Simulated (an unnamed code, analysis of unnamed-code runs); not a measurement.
## V_S (site 1) (+1) in a 52-atom cell of Li9S3N (Pm-3m)

One charge state (+1) of a vacancy in Li9S3N (Pm-3m), run in a cell of 52 host atoms with 1 S taken out.

Main program and level: unnamed code; plane-wave PAW DFT, PBEsol; relaxation and single points of a defect supercell at fixed charge in a uniform background.

### Step 1. The structure

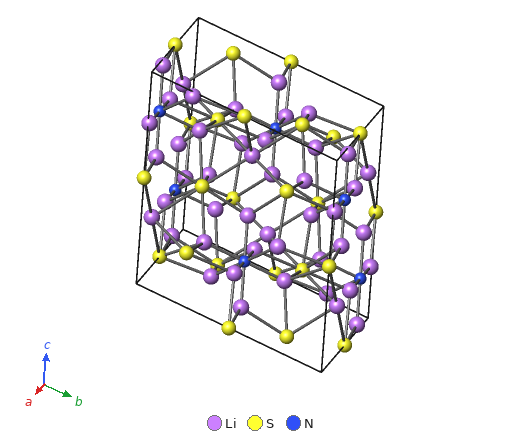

The cell as given, slightly off an axis (lithium purple, sulfur yellow, nitrogen blue). Some periodic images of atoms are drawn too.

The cell holds 51 atoms: 36 Li, 11 S and 4 N. Its edges and angles: a = 9.448 Å, b = 9.448 Å, c = 9.448 Å, α = 109.5°, β = 109.5°, γ = 109.5°. It derives from Li9S3N (space group Pm-3m). Nearest the centre at fractional (0.250, 0.500, 0.250): Li4 at 2.48 Å, Li10 at 2.48 Å, Li22 at 2.48 Å, Li18 at 2.48 Å, Li36 at 2.48 Å, Li13 at 2.48 Å, Li30 at 2.48 Å, Li5 at 2.48 Å. The cell carries charge +1.

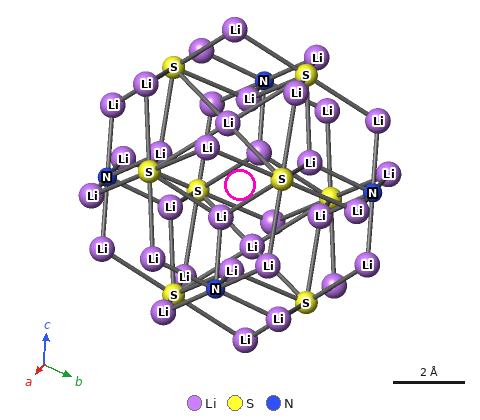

The atoms within 5 Å of the centre. A ring marks the centre wherever it is empty.

Screening for the image-charge correction: ε∞ = 4.54, ε0 = 11.18, from a response run on this crystal (DFPT, PBEsol) at that run's own cell.

The cell's shortest repeat is 9.4 Å.

The total moment is held at 1 μB.

### Step 2. Relaxation, PBEsol

Each atom starts 0.08 Å or so off its site in a random direction: a symmetric start keeps its symmetry, and would miss off-centre moves and Jahn–Teller distortions. Forces are taken at the zone centre alone. The cell holds 1 electron fewer than the neutral one, with a uniform background that keeps it neutral on the whole. The electron count is odd, so at least one spin is unpaired; this run locks the moment at 1 μB.

qp1_M1.relax_smeared/input.yaml

```yaml
crystal:
  lattice:
    - [-5.45472802, 5.45472802, 5.45472802]
    - [5.45472802, -5.45472802, 5.45472802]
    - [5.45472802, 5.45472802, -5.45472802]
  atoms:
    - { symbol: Li, position: [0.0, 0.28303726, 0.5] }
    - { symbol: Li, position: [0.0, 0.78303726, 0.0] }
    - { symbol: Li, position: [0.5, 0.28303726, 0.0] }
    - { symbol: Li, position: [0.5, 0.78303726, 0.5] }
    - { symbol: Li, position: [0.21696274, 0.21696274, 0.21696274] }
    - { symbol: Li, position: [0.21696274, 0.71696274, 0.71696274] }
    - { symbol: Li, position: [0.71696274, 0.21696274, 0.71696274] }
    - { symbol: Li, position: [0.71696274, 0.71696274, 0.21696274] }
    - { symbol: Li, position: [0.28303726, 0.28303726, 0.78303726] }
    - { symbol: Li, position: [0.28303726, 0.78303726, 0.28303726] }
    - { symbol: Li, position: [0.78303726, 0.28303726, 0.28303726] }
    - { symbol: Li, position: [0.78303726, 0.78303726, 0.78303726] }
    - { symbol: Li, position: [0.0, 0.21696274, 0.0] }
    - { symbol: Li, position: [0.0, 0.71696274, 0.5] }
    - { symbol: Li, position: [0.5, 0.21696274, 0.5] }
    - { symbol: Li, position: [0.5, 0.71696274, 0.0] }
    - { symbol: Li, position: [0.21696274, 0.0, 0.0] }
    - { symbol: Li, position: [0.21696274, 0.5, 0.5] }
    - { symbol: Li, position: [0.71696274, 0.0, 0.5] }
    - { symbol: Li, position: [0.71696274, 0.5, 0.0] }
    - { symbol: Li, position: [0.0, 0.0, 0.78303726] }
    - { symbol: Li, position: [0.0, 0.5, 0.28303726] }
    - { symbol: Li, position: [0.5, 0.0, 0.28303726] }
    - { symbol: Li, position: [0.5, 0.5, 0.78303726] }
    - { symbol: Li, position: [0.0, 0.0, 0.5] }
    - { symbol: Li, position: [0.0, 0.5, 0.0] }
    - { symbol: Li, position: [0.5, 0.0, 0.0] }
    - { symbol: Li, position: [0.5, 0.5, 0.5] }
    - { symbol: Li, position: [0.28303726, 0.0, 0.5] }
    - { symbol: Li, position: [0.28303726, 0.5, 0.0] }
    - { symbol: Li, position: [0.78303726, 0.0, 0.0] }
    - { symbol: Li, position: [0.78303726, 0.5, 0.5] }
    - { symbol: Li, position: [0.0, 0.0, 0.21696274] }
    - { symbol: Li, position: [0.0, 0.5, 0.71696274] }
    - { symbol: Li, position: [0.5, 0.0, 0.71696274] }
    - { symbol: Li, position: [0.5, 0.5, 0.21696274] }
    - { symbol: S, position: [0.25, 0.25, 0.5] }
    - { symbol: S, position: [0.25, 0.75, 0.0] }
    - { symbol: S, position: [0.75, 0.25, 0.0] }
    - { symbol: S, position: [0.75, 0.75, 0.5] }
    - { symbol: S, position: [0.0, 0.25, 0.75] }
    - { symbol: S, position: [0.0, 0.75, 0.25] }
    - { symbol: S, position: [0.5, 0.25, 0.25] }
    - { symbol: S, position: [0.5, 0.75, 0.75] }
    - { symbol: S, position: [0.25, 0.0, 0.75] }
    - { symbol: S, position: [0.25, 0.5, 0.25] }
    - { symbol: S, position: [0.75, 0.0, 0.25] }
    - { symbol: S, position: [0.75, 0.5, 0.75] }
    - { symbol: "N", position: [0.0, 0.0, 0.0] }
    - { symbol: "N", position: [0.0, 0.5, 0.5] }
    - { symbol: "N", position: [0.5, 0.0, 0.5] }
    - { symbol: "N", position: [0.5, 0.5, 0.0] }
  supercell: [1, 1, 1]
  defects: [{ vacancy: 45 }]
total_charge: 1
basis:
  ecutwfc: 420
  xc_grid: 2
hamiltonian:
  xc: pbesol
kpoints:
  mp_grid: { grid: [1, 1, 1] }
magnetization:
  spin_polarized: true
  initial_magnetization: 1
  spin_locking: { lock_magnetization: hard }
scf:
  occupations: { method: fermi_dirac, width: 0.01 }
  max_iter: 100
output:
  forces: true
  charged_corrections: { epsilon: 4.54, static_epsilon: 11.18 }
relax:
  f_tol: 0.01
  max_steps: 80
  random_displacement: { amplitude: 0.08, seed: 7 }
checkpoint:
  write: "../qp1_M1.relax_smeared.run"
  compress: false
  write_wavefunctions: true
  write_every: 100000
```

Launch:

```bash
$ dft run input.yaml --threads 4 --pin off --max-ram 7536MiB --backend cpu --events-out ev --progress --plain --runs-dir out
```

Numbers of over 12 decimals in the logs are rounded to 6 here.

Output:

```text
[... repeated set-up lines and file paths are left out, and long positions are rounded to six places ...]
Engine: dft, x86_64-unknown-linux-gnu
Pseudopotentials: kind: paw
Pseudopotential: Li, paw, valence charge 3, recommended cutoff 420 eV (normal), Li.paw
Pseudopotential: S, paw, valence charge 6, recommended cutoff 420 eV (normal), S.paw
Pseudopotential: N, paw, valence charge 5, recommended cutoff 420 eV (normal), N.paw
Functional definition: PBEsol
  exchange = pbesol_x
  correlation = pbesol_c
Crystal: 51 atoms, lattice volume = 649.201 Å³
Basis set: ecut = 420 eV, 12695 PW (Γ), exchange–correlation on 128×128×128 points (8 copies of the dense FFT grid, shifted against one another)
Bands: 148, of which v1, the nominal top of the filled ones, is band 97 counted from 1 (96 counted from 0)
Symmetry: 1 space group operations
k-points: 1
Non-local potential: Li, projectors of the file, l = 0: 3, l = 1: 2, l = 2: 1
Non-local potential: S, projectors of the file, l = 0: 2, l = 1: 2, l = 2: 2
Non-local potential: N, projectors of the file, l = 0: 2, l = 1: 2, l = 2: 1
PAW form: soft (Blöchl's): semilocal exchange-correlation on the pseudo side does not see the compensation charge
PAW frozen core: S, regenerated for the run's functional, and the local potential with it (the file was generated under x = pbe(κ = 0.804, μ = 0.219515), c = pbe(β = 0.066725))
PAW frozen core: N, regenerated for the run's functional, and the local potential with it (the file was generated under x = pbe(κ = 0.804, μ = 0.219515), c = pbe(β = 0.066725))
PAW one-centre angular grid: Li, 110 points (default); XC on 64 Gauss nodes
PAW one-centre angular grid: S, 110 points (default); XC on 64 Gauss nodes
PAW one-centre angular grid: N, 110 points (default); XC on 64 Gauss nodes
Initial density: superposition of atomic densities (chi_scale 0.1, normalization cell, long waves kept (reshape's long-wave potential 0.18 eV rms))
Starting moments: Σ|m| = 1 μB on 51 of 51 sites
Initial wavefunctions: pseudopotential atomic-orbital guess
Functional: x = pbesol(κ = 0.804, μ = 0.123457), c = pbesol(β = 0.046)
SCF iter   1: F=—  HF=-18617.780777 eV  |F-HF|=—  |Δ(HF+E_count)|=         —  Δρ=2.40e-2 (↑2.13e-2 ↓2.40e-2)  dr2=2.87e1  dr2_m=4.71e-2  M=1.000 μB ∫|m|=1.003 μB  β_m=0.30  ethr=3.10e-3  ⟨swp⟩=6.0  Hψ=1296  notcnv=0  defer=64
preconditioner: auto → Resta (q_TF=auto, 2.229 Å⁻¹)  ε∞=3.3  [insulator: Δε(μ)=1.129 eV  Ē_g=10.497 eV  σ=0.010 eV  W_gap=1.00  n_scr=134 (ndim 8)  ℏωp=16.0 eV  f_vac=0.000  D(μ)=0.00/eV (n_scr^D=0)  ε∞_Penn≈3.3]
spin=Collinear: Resta preconditioning applied to the charge; magnetization (m = ρ↑ − ρ↓) channel mixes plain (no charge-response kernel on spin).
SCF iter   2: F=—  HF=-18612.079151 eV  |F-HF|=—  |Δ(HF+E_count)|=    5.70e0  Δρ=1.42e-2 (↑1.20e-2 ↓1.42e-2)  dr2=8.48e0  dr2_m=2.62e-2  M=1.000 μB ∫|m|=1.009 μB  β_m=0.43  ethr=3.10e-3  ⟨swp⟩=2.0  Hψ=478  notcnv=0  defer=88
SCF iter   3: F=—  HF=-18610.019387 eV  |F-HF|=—  |Δ(HF+E_count)|=    2.06e0  Δρ=7.29e-3 (↑6.58e-3 ↓7.29e-3)  dr2=1.76e0  dr2_m=5.97e-3  M=1.000 μB ∫|m|=1.038 μB  β_m=0.63  ethr=3.10e-3  ⟨swp⟩=2.0  Hψ=250  notcnv=0  defer=88
SCF iter   4: F=—  HF=-18609.579776 eV  |F-HF|=—  |Δ(HF+E_count)|=   4.40e-1  Δρ=1.24e-3 (↑1.20e-3 ↓1.24e-3)  dr2=4.85e-2  dr2_m=1.59e-4  M=1.000 μB ∫|m|=1.090 μB  β_m=0.72  ethr=9.10e-4  ⟨swp⟩=2.0  Hψ=451  notcnv=0  defer=93
SCF iter   5: F=—  HF=-18609.591211 eV  |F-HF|=—  |Δ(HF+E_count)|=   1.14e-2  Δρ=9.24e-4 (↑9.24e-4 ↓9.18e-4)  dr2=2.64e-2  dr2_m=2.10e-5  M=1.000 μB ∫|m|=1.099 μB  β_m=0.63  ethr=2.52e-5  ⟨swp⟩=2.5  Hψ=313  notcnv=0  defer=93
SCF iter   6: F=—  HF=-18609.588362 eV  |F-HF|=—  |Δ(HF+E_count)|=   2.85e-3  Δρ=2.78e-4 (↑2.72e-4 ↓2.78e-4)  dr2=2.23e-3  dr2_m=5.72e-6  M=1.000 μB ∫|m|=1.099 μB  β_m=0.72  ethr=1.37e-5  ⟨swp⟩=2.0  Hψ=451  notcnv=0  defer=93
SCF iter   7: F=—  HF=-18609.589233 eV  |F-HF|=—  |Δ(HF+E_count)|=   8.71e-4  Δρ=7.15e-5 (↑6.91e-5 ↓7.15e-5)  dr2=2.07e-4  dr2_m=1.45e-7  M=1.000 μB ∫|m|=1.099 μB  β_m=0.80  ethr=1.16e-6  ⟨swp⟩=2.0  Hψ=308  notcnv=0  defer=93
SCF iter   8: F=—  HF=-18609.589258 eV  |F-HF|=—  |Δ(HF+E_count)|=   2.47e-5  Δρ=3.42e-5 (↑3.42e-5 ↓3.40e-5)  dr2=4.05e-5  dr2_m=2.78e-8  M=1.000 μB ∫|m|=1.099 μB  β_m=0.73  ethr=1.07e-7  ⟨swp⟩=2.0  Hψ=302  notcnv=0  defer=93
SCF iter   9: F=—  HF=-18609.589257 eV  |F-HF|=—  |Δ(HF+E_count)|=   7.82e-7  Δρ=1.65e-5 (↑1.65e-5 ↓1.59e-5)  dr2=1.04e-5  dr2_m=9.88e-9  M=1.000 μB ∫|m|=1.099 μB  β_m=0.65  ethr=2.10e-8  ⟨swp⟩=2.0  Hψ=302  notcnv=0  defer=93
SCF iter  10: F=-18609.589256 eV  HF=-18609.589256 eV  |F-HF|=1.37e-8  |Δ(HF+E_count)|=   1.18e-6  Δρ=2.69e-6 (↑2.69e-6 ↓2.56e-6)  dr2=2.57e-7  dr2_m=3.28e-9  M=1.000 μB ∫|m|=1.099 μB  ethr=1.30e-9  ⟨swp⟩=2.0  Hψ=626  notcnv=0
SCF 1 converged in 10 iterations: F = -18609.589256 eV  dr2 = 2.57e-7
  greatest PAW one-centre occupation: 1.000 electrons in one spin orbital (limit 2), on the Li atom at site 15 (counted from 0), in its partial waves of l = 0
relax step   1: F+E_penalty+E_count = -18609.58925594 eV  Δ(F+E_penalty+E_count) = +0.000e0 eV  max|allowed force component| = 9.999e-1 eV/Å  Δτ_max = 0.0000 Å  (10 SCF iters, dr2 threshold 2.50e-6 eV, accepted)
[... the SCF cycles and remarks between the steps are left out from here to the last step ...]
relax step   2: F+E_penalty+E_count = -18610.50596595 eV  Δ(F+E_penalty+E_count) = -9.167e-1 eV  max|allowed force component| = 4.985e-1 eV/Å  Δτ_max = 0.1953 Å  (6 SCF iters, dr2 threshold 6.25e-5 eV, accepted)
relax step   3: F+E_penalty+E_count = -18610.73851482 eV  Δ(F+E_penalty+E_count) = -2.325e-1 eV  max|allowed force component| = 3.576e-2 eV/Å  Δτ_max = 0.0711 Å  (7 SCF iters, dr2 threshold 1.55e-5 eV, accepted)
SCF iter   1: F=—  HF=-18610.740062 eV  |F-HF|=—  |Δ(HF+E_count)|=         —  Δρ=3.27e-4 (↑2.54e-4 ↓3.27e-4)  dr2=2.24e-3  dr2_m=1.34e-5  M=1.000 μB ∫|m|=1.111 μB  β_m=0.30  ethr=2.37e-5  ⟨swp⟩=5.5  Hψ=737  notcnv=0  defer=92
SCF iter   2: F=—  HF=-18610.739908 eV  |F-HF|=—  |Δ(HF+E_count)|=   1.53e-4  Δρ=2.33e-4 (↑1.77e-4 ↓2.33e-4)  dr2=1.03e-3  dr2_m=7.16e-6  M=1.000 μB ∫|m|=1.111 μB  β_m=0.62  ethr=1.16e-6  ⟨swp⟩=1.0  Hψ=342  notcnv=0  defer=92
SCF iter   3: F=—  HF=-18610.739832 eV  |F-HF|=—  |Δ(HF+E_count)|=   7.64e-5  Δρ=4.72e-5 (↑4.40e-5 ↓4.72e-5)  dr2=6.31e-5  dr2_m=1.40e-7  M=1.000 μB ∫|m|=1.111 μB  β_m=0.60  ethr=5.32e-7  ⟨swp⟩=2.0  Hψ=353  notcnv=0  defer=92
SCF iter   4: F=—  HF=-18610.740166 eV  |F-HF|=—  |Δ(HF+E_count)|=   3.35e-4  Δρ=1.81e-5 (↑1.72e-5 ↓1.81e-5)  dr2=9.48e-6  dr2_m=2.10e-8  M=1.000 μB ∫|m|=1.111 μB  β_m=0.61  ethr=3.27e-8  ⟨swp⟩=2.0  Hψ=303  notcnv=0  defer=92
SCF iter   5: F=—  HF=-18610.740165 eV  |F-HF|=—  |Δ(HF+E_count)|=   9.25e-7  Δρ=4.55e-6 (↑4.34e-6 ↓4.55e-6)  dr2=5.95e-7  dr2_m=1.38e-9  M=1.000 μB ∫|m|=1.111 μB  β_m=0.79  ethr=4.91e-9  ⟨swp⟩=2.0  Hψ=301  notcnv=0  defer=92
SCF iter   6: F=-18610.740165 eV  HF=-18610.740166 eV  |F-HF|=1.54e-8  |Δ(HF+E_count)|=   1.43e-7  Δρ=1.28e-6 (↑1.20e-6 ↓1.28e-6)  dr2=5.07e-8  dr2_m=1.26e-10  M=1.000 μB ∫|m|=1.111 μB  ethr=5.18e-11  ⟨swp⟩=3.0  Hψ=688  notcnv=0
SCF 4 converged in 6 iterations: F = -18610.740165 eV  dr2 = 5.07e-8
relax step   4: F+E_penalty+E_count = -18610.74016549 eV  Δ(F+E_penalty+E_count) = -1.651e-3 eV  max|allowed force component| = 2.455e-3 eV/Å  Δτ_max = 0.0199 Å  (6 SCF iters, accepted)
NSCF: frozen V_eff on 1 k-points
the band table was solved once a step of the walk had ended and its energy, with any forces and stress, was formed, with the checks that follow a solve (1427 applications of the Hamiltonian). They found nothing against the state; [...]
SCF converged after 6 iterations
Stability checked in part: among states of this total moment the steps that led to this state did not find it unstable. No probe was made; neither looks for a lower state of another moment (fixed_total_moment; see scf.lower_state_search)
Magnetization: 1.0000 μB (97.0000 up, 96.0000 down)
Absolute magnetization: 1.1109 μB (∫|ρ↑−ρ↓|, with the PAW one-centre terms)
Spin contamination: 0.0046 ħ² per cell (⟨S²⟩ above its minimum at these occupations)
Per-site moments (μB) at R_I (Å): [(0.00074148, 0.850994), (0.000616959, 0.841115), (0.000740508, 0.851058), [... 48 left out ...]
Free energy (F): -18610.740165 eV
Harris-Foulkes:  -18610.740166 eV  (|F-HF|=1.54e-8)
Internal energy: -18610.740165 eV  (E = F + TS)
E sigma→0 (E₀):  -18610.740165 eV
Fermi energy:    4.416441 (↑ 4.940593, ↓ 4.126760) eV
--- Per-component energies (eV) ---
  E_band       = -3011.027546
  E_kinetic    = 2511.886721
  E_local      = -6680.812235  (includes V_loc(G=0)·N_el)
  E_nonlocal   = -697.533211
  E_hartree    = 2095.479748
  E_xc         = -1694.928588
  E_vxc        = -1784.434666  (∫ρ·V_xc dr)
  E_paw        = -7620.980781  (= ΣΔE_a)
  E_vpaw       = -551.092140  (= ΣTr[D̂ρ^β])
  E_aug_tail   = 0.001183  (compensation charges beyond the density's cutoff)
  E_ewald      = -6524.646841
  E_core_change = 0.793838  (= ΣΔE_core)
  E_smearing   = -0.000000  (= −TS)
  E_closure    = 0.000000  (closes the sum)
  E_deformation_potential = 13.686964  (in the stress; not in F)
  Σ components = -18610.740165   (vs F -18610.740165, Δ=0.00e0)
--- Forces (eV/Å), atoms counted from 1 ---
  atom   1  Li    -0.00077741    -0.00005955    -0.00066846
  atom   2  Li    -0.00072426     0.00070364     0.00030069
  [... 1 atom left out ...]
  atom   4  Li     0.00101881     0.00040968     0.00113558
  atom   5  Li     0.00008322     0.00017725    -0.00040069
  [... 4 atoms left out ...]
  atom  10  Li     0.00044607    -0.00033386     0.00133151
  [... 2 atoms left out ...]
  atom  13  Li    -0.00091242    -0.00093878    -0.00071977
  [... 4 atoms left out ...]
  atom  18  Li     0.00118150     0.00116318    -0.00116028
  [... 3 atoms left out ...]
  atom  22  Li     0.00025038     0.00033878    -0.00051700
  [... 3 atoms left out ...]
  atom  26  Li    -0.00064444     0.00012787     0.00055373
  [... 1 atom left out ...]
  atom  28  Li    -0.00016575     0.00006056     0.00030039
  [... 1 atom left out ...]
  atom  30  Li    -0.00088571    -0.00012822     0.00084977
  [... 5 atoms left out ...]
  atom  36  Li    -0.00061585    -0.00053809     0.00021292
  [... 15 atoms left out ...]
  max |Σ_I F_I| component: 2.12e-5 eV/Å
--- Charged-cell corrections in eV (Makov–Payne, q = +1.000 e, ε = 11.180) ---
  F (periodic)     = -18610.740165  (uncorrected; the corrections below are reported, never added to it)
  E_corr1          = +0.214826  (monopole, q²α_M/2εL)
  F Makov-Payne    = -18610.525340  (F + E_corr1; no measured alignment; for a localised charge, not one spread in a band: unchecked)
  no potential alignment in this run, which stands beside a crystal: run the host's input off dft write-host-input, and read the two finished runs by dft place-levels (neither reads a slab, a wire or a sheet, whose cell leaves a vacuum)
--- Band table (eV) ---
  k-point 0 ↑: bands = ["-41.8204", "-41.8203", "-41.7370", "-41.7368", [... 140 left out ...] "10.8905", "11.0683", "11.0947", "11.1001"]
  k-point 0 ↓: bands = ["-41.8156", "-41.8155", "-41.7265", "-41.7262", [... 140 left out ...] "10.9315", "11.1017", "11.1155", "11.2702"]
--- Relaxed structure (4 steps of the walk, 4 accepted, 0 SCFs on fresh bases) ---
  F+E_penalty+E_count = -18610.74016549 eV   max|allowed force component| = 2.455e-3 eV/Å
  atoms:
    - { symbol: Li, position: [-0.003300, 0.280715, 0.498172] }
    - { symbol: Li, position: [-0.000308, 0.786395, 0.000886] }
    [... 1 atom left out ...]
    - { symbol: Li, position: [0.511000, 0.794326, 0.512026] }
    - { symbol: Li, position: [0.216978, 0.206144, 0.217950] }
    [... 4 atoms left out ...]
    - { symbol: Li, position: [0.280514, 0.794307, 0.281691] }
    [... 2 atoms left out ...]
    - { symbol: Li, position: [-0.013452, 0.206273, -0.012306] }
    [... 4 atoms left out ...]
    - { symbol: Li, position: [0.216859, 0.500302, 0.511791] }
    [... 3 atoms left out ...]
    - { symbol: Li, position: [-0.013750, 0.500267, 0.281564] }
    [... 3 atoms left out ...]
    - { symbol: Li, position: [-0.020197, 0.500318, -0.019082] }
    [... 1 atom left out ...]
    - { symbol: Li, position: [0.517628, 0.500246, 0.518750] }
    [... 1 atom left out ...]
    - { symbol: Li, position: [0.280537, 0.500221, -0.012426] }
    [... 5 atoms left out ...]
    - { symbol: Li, position: [0.511068, 0.500315, 0.218017] }
    [... 15 atoms left out ...]
```

Wall time 17 s (4 threads of Intel Xeon Platinum 8259CL at 2.50GHz (Skylake/Cascade Lake), shared host); peak memory 0.99 GiB; 61 s of CPU time.

Relaxation path:

```
step  energy less that of the first step (eV)  largest force component (eV/Å)
   1                                   0.0000                          0.9999
   2                                  -0.9167                          0.4985
   3                                  -1.1493                          0.0358
   4                                  -1.1509                          0.0025
```

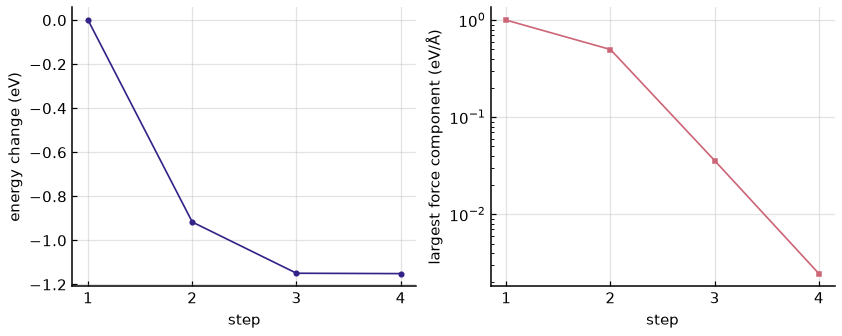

Energy and largest force along the relaxation.

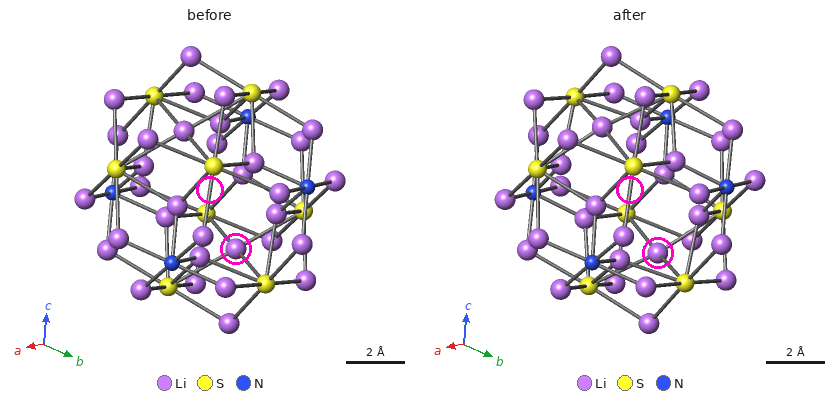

Before and after: the atoms that start within 5 Å of the centre. Li26, which moves most, is ringed if it is among them. A ring with no atom in it marks the empty centre.

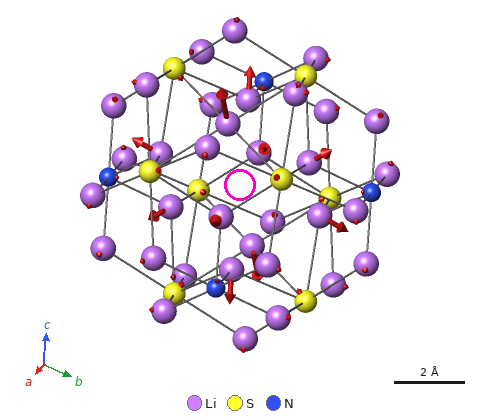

Displacements in the relaxation from the typed sites near the centre, exaggerated, the mean shift taken out; the longest in the cell stands for 0.21 Å. A ring marks the centre wherever it is empty.

The atoms that moved most (Å, from the sites as typed, ahead of the random displacement, the mean shift of all atoms taken out):

```
atom      dx      dy      dz  length
Li26   0.000  -0.207   0.000   0.207
Li28   0.000   0.207   0.000   0.207
Li22   0.061  -0.075  -0.061   0.114
 Li5  -0.061   0.074  -0.060   0.113
Li36  -0.060   0.074   0.061   0.113
 Li4   0.060   0.073   0.060   0.112
Li30  -0.060  -0.073   0.060   0.112
Li10   0.060  -0.073   0.059   0.112
```

The largest force component ends at 0.0025 eV/Å, within the tolerance of 0.01 eV/Å. The energy fell by 1.15 eV, counted from the randomly displaced start.

Neighbours of the ideal centre at the end:

```
atom  distance (Å)
Li36         2.582
 Li5         2.588
Li30         2.590
 Li4         2.591
Li18         2.594
Li13         2.595
Li10         2.599
Li22         2.607
```

(Part 1 of 2 ends here.)

[Logs are printed without paths, hosts, clocks, repeated set-up lines and the standing remarks that a program may print on its own settings, such as how far it seeks lower states.]

[Hosts, paths, dates, database ids (printed as entryN), source tags and the programs' standing remarks are cut or masked in the printed files.]

[A defect's name tells the site on which it was built; relaxed atoms can leave that site.]

[For some hosts the program warned that the k-mesh of the response run may be too coarse for force constants and the static dielectric constant; such warnings are not shown here.]
